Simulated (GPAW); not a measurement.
# X-ray absorption near the O K edge of IrO₃ with and without a core hole

IrO₃ (space group Pm3̄m, No. 221); a = 3.791 Å. Nearest to the absorbing atom are two Ir at 1.90 Å. The O K edge was computed with LDA in GPAW, from dipole transitions into the empty bands. The lines are broadened by a Gaussian of 0.9 eV full width that widens to 3.5 eV at 25 eV.

Both curves are for the same site and scaled to the same mean over the first 18 eV, so a change of the whole doesn't show. Each counts energy from its own Fermi level.

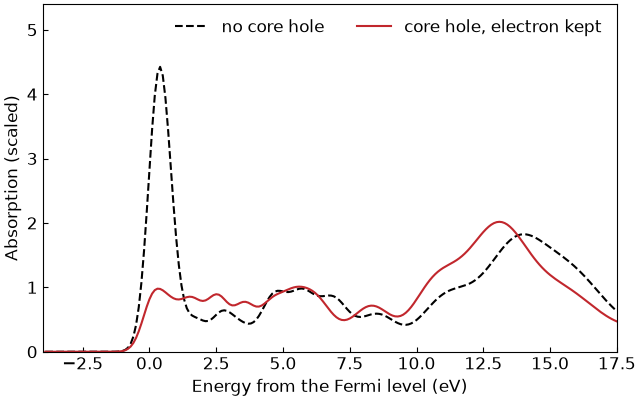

With the hole, the first 6 eV of the scaled curve hold 28 % less weight than without it. Point by point the curves differ by up to 78 % of the greatest height. In a metal the hole can pull levels below the Fermi level, where they fill and no longer absorb. The cell is small for a core hole: its images are 6.6 Å away. At the upper end the intensity may be too low, as the partial waves used there are incomplete. The run says nothing on whether this crystal structure is the stable one.

Run times and hardware (GPAW, LDA, IrO3, cutoff 500 eV), all on 4 MPI ranks of Intel Xeon Platinum 8559C (Emerald Rapids), shared host:

| run | atoms | k-mesh | spectrum's k-mesh | empty bands | core hole | wall time |
| --- | --- | --- | --- | --- | --- | --- |
| SCF | 4 | 7×7×7 | – | – | – | 7.8 s |
| core-level spectrum | 4 | 9×9×9 | 7×7×7 | 41 | – | 51 s |
| core-level spectrum | 16 | 4×4×4 | 5×5×5 | 152 | XCH | 5.8 min |
